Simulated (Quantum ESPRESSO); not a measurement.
# Neighbours in HfBe₅, shell by shell

HfBe₅, hexagonal, space group P6/mmm (No. 191), a = 4.454 Å and c = 3.390 Å. This is the relaxed structure, by PBEsol with D3(BJ) dispersion in Quantum ESPRESSO.

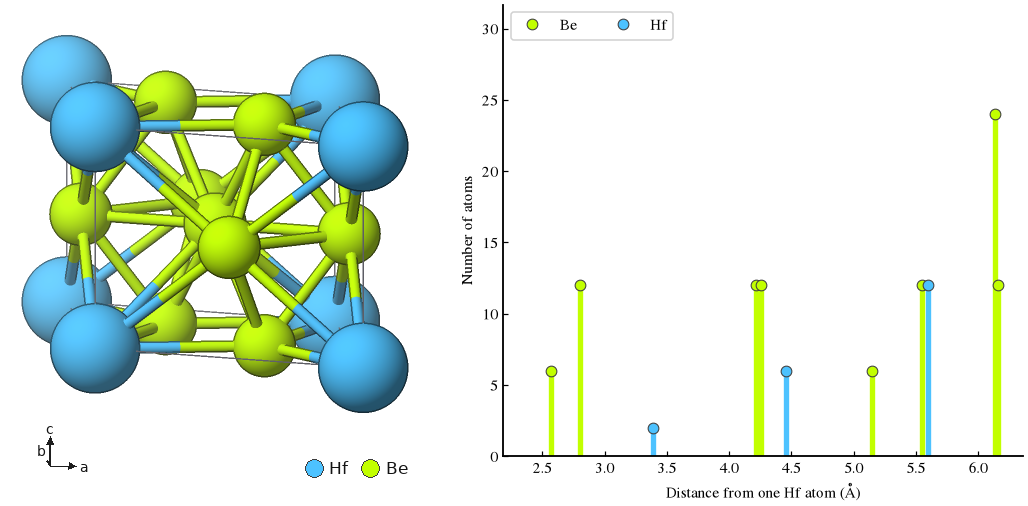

Counting outward from one Hf, the atoms come in shells: 6 Be at 2.57 Å, 12 Be at 2.80 Å, 2 Hf at 3.39 Å and 12 Be at 4.21 Å. A pair distribution function has its peaks at these distances, each broadened by the atoms' motion. The nearest other Hf atoms lie 3.39 Å away, 1.32 times as far as the first shell.

| distance (Å) | element | atoms |
| --- | --- | --- |
| 2.572 | Be | 6 |
| 2.799 | Be | 12 |
| 3.390 | Hf | 2 |
| 4.213 | Be | 12 |
| 4.255 | Be | 12 |
| 4.454 | Hf | 6 |
| 5.143 | Be | 6 |
| 5.552 | Be | 12 |
| 5.598 | Hf | 12 |
| 6.131 | Be | 24 |
| 6.160 | Be | 12 |

The structure is taken as given: this run doesn't tell whether it is the form that the compound takes at room conditions.

Run time: 75 s on 4 MPI ranks of Arm Neoverse V1, shared host (Quantum ESPRESSO's pw.x, cell relaxation, PBEsol+D3(BJ), HfBe5, 6 atoms, k-mesh 6×6×8, cutoff 612.3 eV).

[This study's Quantum ESPRESSO runs used version 7.5.]
